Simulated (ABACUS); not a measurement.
Band-structure run of As

- system: As (Cmce, 4 atoms in the cell)
- method: Kohn-Sham DFT of a periodic cell, r2SCAN, SG15 ONCV 1.2 PBE, no spin polarisation (ABACUS 3.10.1)

The structure derives from an entry of the Crystallography Open Database. It belongs to a series of runs on one base structure; here: bands on the converged density.

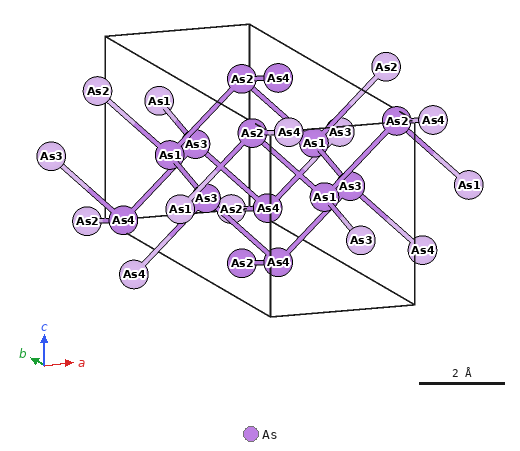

**Figure 1.** The structure (ball-and-stick view of the cell 2 times as large as that of the calculation, set on its symmetry axes, seen slightly off an axis; neighbours outside the cell are drawn fainter; atoms are numbered from 1 in the order of the input). An atom can appear more than once, as a periodic image. Near neighbours in the periodic cell (some may lie outside the picture): As has 3 As at 2.48 to 2.49 Å.

**The input**
```
INPUT_PARAMETERS
suffix              As
calculation         nscf
basis_type          pw
pseudo_dir          ./
symmetry            -1
dft_functional      MGGA_X_R2SCAN+MGGA_C_R2SCAN
ecutwfc             97.0
pseudo_rcut         7
nspin               1
nbands              20
ks_solver           dav
smearing_method     fd
smearing_sigma      0.00367493
scf_thr             1e-08
scf_nmax            100
mixing_type         broyden
mixing_beta         0.7
mixing_tau          1
init_chg            file
pw_diag_thr         1e-07
out_band            1
kpar                4
```

**File STRU**
```
ATOMIC_SPECIES
As 74.9216 As_ONCV_PBE-1.2.upf

LATTICE_CONSTANT
1.8897261246

LATTICE_VECTORS
1.8250000000 -5.5000000000 0.0000000000
1.8250000000 5.5000000000 0.0000000000
0.0000000000 0.0000000000 4.4700000000

ATOMIC_POSITIONS
Direct

As
0.0
4
0.3900000000 0.6100000000 0.5600000000 1 1 1
0.8900000000 0.1100000000 0.9400000000 1 1 1
0.6100000000 0.3900000000 0.4400000000 1 1 1
0.1100000000 0.8900000000 0.0600000000 1 1 1
```

**File KPT**
```
K_POINTS
14
Line
0.00000000 0.00000000 0.00000000 10 // G
0.27752583 0.27752583 0.00000000 10 // X
0.00000000 0.50000000 0.00000000 10 // S
0.00000000 0.50000000 0.50000000 10 // R
0.27752583 0.27752583 0.50000000 10 // A
0.00000000 0.00000000 0.50000000 10 // Z
0.00000000 0.00000000 0.00000000 10 // G
-0.50000000 0.50000000 0.00000000 10 // Y
-0.27752583 0.72247417 0.00000000 10 // X1
-0.27752583 0.72247417 0.50000000 10 // A1
-0.50000000 0.50000000 0.50000000 10 // T
-0.50000000 0.50000000 0.00000000 1 // Y
0.00000000 0.00000000 0.50000000 10 // Z
-0.50000000 0.50000000 0.50000000 1 // T
```

Hardware: 4 threads of Intel Xeon (Granite Rapids), 32 GiB of memory available, shared host.

Launched with:
```bash
OMP_NUM_THREADS=1 mpirun -np 4 abacus > log
```

**Output**
```
ABACUS v3.10.1

               Atomic-orbital Based Ab-initio Computation at UStc

 ------------------------------------------------------------------------------------

 READING GENERAL INFORMATION
                           global_out_dir = OUT.As/
                           global_in_card = INPUT
                               pseudo_dir = ./
                              orbital_dir =
                                    DSIZE = 4
                                    GSIZE = 1

 READING UNITCELL INFORMATION
                                    ntype = 1
                  lattice constant (Bohr) = 1.88973
              lattice constant (Angstrom) = 1

 READING ATOM TYPE 1
                               atom label = As
                      L=0, number of zeta = 1
                      L=1, number of zeta = 1
                      L=2, number of zeta = 1
             number of atom for this type = 4

                        TOTAL ATOM NUMBER = 4
DIRECT COORDINATES
    atom                   x                   y                   z     mag                  vx                  vy                  vz
taud_As1            0.3900000000        0.6100000000        0.5600000000  0.0000        0.0000000000        0.0000000000        0.0000000000
taud_As2            0.8900000000        0.1100000000        0.9400000000  0.0000        0.0000000000        0.0000000000        0.0000000000
taud_As3            0.6100000000        0.3900000000        0.4400000000  0.0000        0.0000000000        0.0000000000        0.0000000000
taud_As4            0.1100000000        0.8900000000        0.0600000000  0.0000        0.0000000000        0.0000000000        0.0000000000

                          Volume (Bohr^3) = 605.563
                             Volume (A^3) = 89.7351

 Lattice vectors: (Cartesian coordinate: in unit of a_0)
               +1.825                -5.5                  +0
               +1.825                +5.5                  +0
                   +0                  +0               +4.47
 Reciprocal vectors: (Cartesian coordinate: in unit of 2 pi/a_0)
            +0.273973          -0.0909091                  +0
            +0.273973          +0.0909091                  -0
                   -0                  -0           +0.223714
 The esolver type has been set to : ksdft_pw

                PAO radial cut off (Bohr) = 7

 Read in pseudopotential file is As_ONCV_PBE-1.2.upf
                     pseudopotential type = NC
          exchange-correlation functional = PBE
                 nonlocal core correction = 0
                        valence electrons = 5
                                     lmax = 2
                           number of zeta = 0
                     number of projectors = 6
                           L of projector = 0
                           L of projector = 0
                           L of projector = 1
                           L of projector = 1
                           L of projector = 2
                           L of projector = 2
 XC functional updated to : MGGA_X_R2SCAN+MGGA_C_R2SCAN
          exchange-correlation functional = MGGA_X_R2SCAN+MGGA_C_R2SCAN
     initial pseudo atomic orbital number = 0

 SETUP THE ELECTRONS NUMBER
            electron number of element As = 5
      total electron number of element As = 20
            AUTOSET number of electrons:  = 20
                           occupied bands = 10
                                   NBANDS = 20
                                   NLOCAL = 36

 SETUP THE PLANE WAVE BASIS
 energy cutoff for charge/potential (unit:Ry) = 388
            fft grid for charge/potential = [ 72, 72, 54 ]
                        fft grid division = [ 1, 1, 1 ]
        big fft grid for charge/potential = [ 72, 72, 54 ]
                                     nbxx = 279936
                                     nrxx = 279936

 SETUP PLANE WAVES FOR CHARGE/POTENTIAL
                    number of plane waves = 78205
                         number of sticks = 2221

 PARALLEL PW FOR CHARGE/POTENTIAL
     PROC   COLUMNS(POT)             PW
        1           2221          78205
 --------------- sum -------------------
        1           2221          78205
                            number of |g| = 10522
                                  max |g| = 35.093
                                  min |g| = 0

----------- Double Check Mixing Parameters Begin ------------
mixing_type: broyden
mixing_beta: 0.7
mixing_gg0: 1
mixing_gg0_min: 0.1
mixing_ndim: 8
----------- Double Check Mixing Parameters End ------------

 SETUP K-POINTS
                                    nspin = 1
                                   nkstot = 122
K-POINTS DIRECT COORDINATES
 KPOINTS    DIRECT_X    DIRECT_Y    DIRECT_Z  WEIGHT
       1  0.00000000  0.00000000  0.00000000  1.0000
       2  0.02775258  0.02775258  0.00000000  1.0000
       3  0.05550517  0.05550517  0.00000000  1.0000
       4  0.08325775  0.08325775  0.00000000  1.0000
       5  0.11101033  0.11101033  0.00000000  1.0000
       6  0.13876291  0.13876291  0.00000000  1.0000
       7  0.16651550  0.16651550  0.00000000  1.0000
       8  0.19426808  0.19426808  0.00000000  1.0000
       9  0.22202066  0.22202066  0.00000000  1.0000
      10  0.24977325  0.24977325  0.00000000  1.0000
      11  0.27752583  0.27752583  0.00000000  1.0000
      12  0.24977325  0.29977325  0.00000000  1.0000
      13  0.22202066  0.32202066  0.00000000  1.0000
      14  0.19426808  0.34426808  0.00000000  1.0000
      15  0.16651550  0.36651550  0.00000000  1.0000
      16  0.13876291  0.38876291  0.00000000  1.0000
      17  0.11101033  0.41101033  0.00000000  1.0000
      18  0.08325775  0.43325775  0.00000000  1.0000
      19  0.05550517  0.45550517  0.00000000  1.0000
      20  0.02775258  0.47775258  0.00000000  1.0000
      21  0.00000000  0.50000000  0.00000000  1.0000
      22  0.00000000  0.50000000  0.05000000  1.0000
      23  0.00000000  0.50000000  0.10000000  1.0000
      24  0.00000000  0.50000000  0.15000000  1.0000
      25  0.00000000  0.50000000  0.20000000  1.0000
      26  0.00000000  0.50000000  0.25000000  1.0000
      27  0.00000000  0.50000000  0.30000000  1.0000
      28  0.00000000  0.50000000  0.35000000  1.0000
      29  0.00000000  0.50000000  0.40000000  1.0000
      30  0.00000000  0.50000000  0.45000000  1.0000
[... 92 further k points ...]

           k-point number in this process = 31
       minimum distributed K point number = 30

[... K-POINTS CARTESIAN COORDINATES: 31 rows ...]

[... K-POINTS DIRECT COORDINATES: 31 rows ...]

 SETUP PLANE WAVES FOR WAVE FUNCTIONS
     energy cutoff for wavefunc (unit:Ry) = 97
              fft grid for wave functions = [ 72, 72, 54 ]
                    number of plane waves = 11641
                         number of sticks = 633

 PARALLEL PW FOR WAVE FUNCTIONS
     PROC   COLUMNS(POT)             PW
        1            633          11641
 --------------- sum -------------------
        1            633          11641

 SETUP NONLOCAL PSEUDOPOTENTIALS IN PLANE WAVE BASIS
 As non-local projectors:
 projector 1 L=0
 projector 2 L=0
 projector 3 L=1
 projector 4 L=1
 projector 5 L=2
 projector 6 L=2
      TOTAL NUMBER OF NONLOCAL PROJECTORS = 72

 Init Non-Local PseudoPotential table :
 Init Non-Local-Pseudopotential done.

                                     npwx = 9815

 -------------------------------------------
 NONSELF-CONSISTENT
 -------------------------------------------
                                 init_chg = file
 try to read charge from file
 Read in the charge density: OUT.As//As-CHARGE-DENSITY.restart
 try to read kinetic energy density from file
 Read in the kinetic energy density: OUT.As//As-TAU-DENSITY.restart

 PW ALGORITHM --------------- ION=   1  ELEC=   1--------------------------------

 k(1/122) Iter steps (avg)=19 threshold=1e-07
 k(2/122) Iter steps (avg)=19 threshold=1e-07

 k(3/122) Iter steps (avg)=19 threshold=1e-07

 k(4/122) Iter steps (avg)=19 threshold=1e-07
 k(5/122) Iter steps (avg)=18 threshold=1e-07
 k(6/122) Iter steps (avg)=18 threshold=1e-07
 k(7/122) Iter steps (avg)=20 threshold=1e-07

 k(8/122) Iter steps (avg)=18 threshold=1e-07

 k(9/122) Iter steps (avg)=23 threshold=1e-07
 k(10/122) Iter steps (avg)=20 threshold=1e-07
 k(11/122) Iter steps (avg)=20 threshold=1e-07
 k(12/122) Iter steps (avg)=20 threshold=1e-07
 k(13/122) Iter steps (avg)=18 threshold=1e-07
 k(14/122) Iter steps (avg)=16 threshold=1e-07
 k(15/122) Iter steps (avg)=18 threshold=1e-07
 k(16/122) Iter steps (avg)=18 threshold=1e-07
 k(17/122) Iter steps (avg)=19 threshold=1e-07
 k(18/122) Iter steps (avg)=18 threshold=1e-07
 k(19/122) Iter steps (avg)=17 threshold=1e-07
 k(20/122) Iter steps (avg)=16 threshold=1e-07
 k(21/122) Iter steps (avg)=16 threshold=1e-07
 k(22/122) Iter steps (avg)=17 threshold=1e-07
 k(23/122) Iter steps (avg)=18 threshold=1e-07
 k(24/122) Iter steps (avg)=21 threshold=1e-07
 k(25/122) Iter steps (avg)=21 threshold=1e-07
 k(26/122) Iter steps (avg)=19 threshold=1e-07
 k(27/122) Iter steps (avg)=18 threshold=1e-07
 k(28/122) Iter steps (avg)=16 threshold=1e-07
 k(29/122) Iter steps (avg)=16 threshold=1e-07
 k(30/122) Iter steps (avg)=16 threshold=1e-07
 k(31/122) Iter steps (avg)=16 threshold=1e-07
[... levels at 31 k points of this process ...]

 Density error is 0.00000000000
                          Error Threshold = 1.00000000000e-07
----------------------------------------------------------
     Energy           Rydberg                 eV
----------------------------------------------------------
 E_KohnSham     -50.6512286917       -689.1453209084
 E_KS(sigma->0) -50.6510108968       -689.1423576565
 E_Harris       -50.6512286917       -689.1453209084
 E_band         0.4474160488         6.0874076402
 E_one_elec     9.9823277915         135.8165372685
 E_Hartree      3.6980633441         50.3147330443
 E_xc           -12.5701000816       -171.0249855394
 E_Ewald        -51.7610841559       -704.2456791780
 E_entropy(-TS) -0.0004355898        -0.0059265037
 E_descf        0.0000000000         0.0000000000
 E_exx          0.0000000000         0.0000000000
 E_Fermi        0.4982843324         6.7795061442
----------------------------------------------------------

 charge density convergence is achieved
 final etot is -689.14532091 eV
 EFERMI = 6.7795061442 eV

 STATE ENERGY(eV) AND OCCUPATIONS    NSPIN == 1
 1/31 kpoint (Cartesian) = 0.0000 0.0000 0.0000 (9769 pws)
       1       -8.76377      0.0163934
       2       -5.88567      0.0163934
       3       -3.12976      0.0163934
       4       0.395219      0.0163934
       5       0.488743      0.0163934
       6        2.29637      0.0163934
       7        3.60695      0.0163934
       8        4.45850      0.0163934
       9        4.83467      0.0163934
      10        5.66792      0.0163934
      11        8.90514    5.64511e-21
      12        9.09088    1.37520e-22
      13        9.50700    3.34189e-26
      14        10.3612    1.27314e-33
      15        11.8872    7.07949e-47
      16        12.5384    1.56111e-52
      17        14.3385    3.61162e-68
      18        14.5175    1.00848e-69
      19        15.7007    5.32761e-80
      20        15.9457    3.96379e-82

 2/31 kpoint (Cartesian) = 0.015207 0.0000 0.0000 (9737 pws)
       1       -8.73175      0.0163934
       2       -5.85265      0.0163934
       3       -3.16634      0.0163934
       4       0.305015      0.0163934
       5       0.519052      0.0163934
       6        2.32530      0.0163934
       7        3.48040      0.0163934
       8        4.48241      0.0163934
       9        4.77230      0.0163934
      10        5.68065      0.0163934
      11        8.93247    3.26771e-21
      12        9.31049    1.70133e-24
      13        9.66055    1.54966e-27
      14        10.1696    5.86784e-32
      15        11.6847    4.05843e-45
      16        12.2920    2.15608e-50
      17        14.1163    3.07886e-66
      18        14.3958    1.14882e-68
      19        15.4799    4.40644e-78
      20        16.1221    1.16358e-83

 3/31 kpoint (Cartesian) = 0.030414 0.0000 0.0000 (9775 pws)
       1       -8.63591      0.0163934
       2       -5.75376      0.0163934
       3       -3.27964      0.0163934
       4      0.0388275      0.0163934
       5       0.609507      0.0163934
       6        2.41122      0.0163934
       7        3.18282      0.0163934
       8        4.55106      0.0163934
       9        4.64097      0.0163934
      10        5.69866      0.0163934
      11        9.01174    6.69415e-22
      12        9.68535    9.43754e-28
      13        9.87818    1.99499e-29
      14        9.96411    3.57703e-30
      15        11.1793    9.96204e-41
      16        11.8090    3.38101e-46
      17        13.3956    5.59778e-60
      18        14.5277    8.22094e-70
      19        15.1974    1.25259e-75
      20        16.4357    2.19639e-86

 4/31 kpoint (Cartesian) = 0.045621 0.0000 0.0000 (9779 pws)
       1       -8.47687      0.0163934
       2       -5.58960      0.0163934
       3       -3.47760      0.0163934
       4      -0.384198      0.0163934
       5       0.758604      0.0163934
       6        2.55133      0.0163934
       7        2.85964      0.0163934
       8        4.53494      0.0163934
       9        4.65377      0.0163934
      10        5.69483      0.0163934
      11        9.07290    1.97026e-22
      12        9.12917    6.39411e-23
      13        9.93797    6.03325e-30
      14        10.5046    7.22244e-35
      15        10.5465    3.12404e-35
      16        11.5875    2.83709e-44
      17        12.8690    2.10080e-55
      18        14.6896    3.22212e-71
      19        15.0420    2.80473e-74
      20        16.0555    4.40670e-83

 5/31 kpoint (Cartesian) = 0.060828 0.0000 0.0000 (9773 pws)
       1       -8.25578      0.0163934
       2       -5.36120      0.0163934
       3       -3.76513      0.0163934
       4      -0.926062      0.0163934
       5       0.963472      0.0163934
       6        2.61335      0.0163934
       7        2.74025      0.0163934
       8        4.50156      0.0163934
       9        4.76735      0.0163934
      10        5.65413      0.0163934
      11        8.46520    3.74051e-17
      12        9.20707    1.34612e-23
      13        9.41113    2.27328e-25
      14        9.97163    3.07786e-30
      15        10.5985    1.10407e-35
      16        11.6135    1.68737e-44
      17        13.1106    1.67195e-57
      18        14.8699    8.75355e-73
      19        15.2760    2.59885e-76
      20        15.4556    7.16052e-78

 6/31 kpoint (Cartesian) = 0.076034 0.0000 0.0000 (9779 pws)
       1       -7.97438      0.0163934
       2       -5.07021      0.0163934
       3       -4.13655      0.0163934
       4       -1.54016      0.0163934
       5        1.21912      0.0163934
       6        2.49191      0.0163934
       7        2.96865      0.0163934
       8        4.53527      0.0163934
       9        4.84791      0.0163934
      10        5.56550      0.0163934
      11        7.96881    7.66428e-13
      12        8.75095    1.23277e-19
      13        8.91947    4.23774e-21
      14        9.84212    4.10299e-29
      15        10.1297    1.30507e-31
      16        11.4226    7.67542e-43
      17        14.0349    1.56630e-65
      18        15.0548    2.16764e-74
      19        15.0646    1.78343e-74
      20        16.0454    5.39281e-83

[... levels at 25 further k points ...]

 --------------------------------------------
 !FINAL_ETOT_IS -689.1453209083543 eV
 --------------------------------------------

 Output bands in file: OUT.As/BANDS_1.dat
```

**Standard output**
```
ABACUS v3.10.1

               Atomic-orbital Based Ab-initio Computation at UStc

 dft_functional readin is: MGGA_X_R2SCAN+MGGA_C_R2SCAN
 dft_functional in pseudopot file is: PBE
 Please make sure this is what you need
 UNIFORM GRID DIM        : 72 * 72 * 54
 UNIFORM GRID DIM(BIG)   : 72 * 72 * 54
func,idMGGA_X_R2SCAN 497
func,idMGGA_C_R2SCAN 498
 ---------------------------------------------------------
 ---------------------------------------------------------
 SPIN    KPOINTS         PROCESSORS  THREADS
 1       122             4           4
 ---------------------------------------------------------
 Use plane wave basis
 ---------------------------------------------------------
 ELEMENT NATOM       XC
 As      4
 ---------------------------------------------------------
 Initial plane wave basis and FFT box
 ---------------------------------------------------------
 -------------------------------------------
 NONSELF-CONSISTENT :
 -------------------------------------------
 START CHARGE      : file
 ITER       ETOT/eV          EDIFF/eV         DRHO         DKIN     TIME/s
 DA1     -6.89145321e+02   0.00000000e+00   0.0000e+00   0.0000e+00 114.68
```

**Summary**

```tsv
quantity	value
outcome	converged
space group (tolerance 0.01 Å)	Cmce (64)
electrons treated	20
wall time	1.9 min (CPU time 7.7 min)
peak memory	1.1 GiB
```
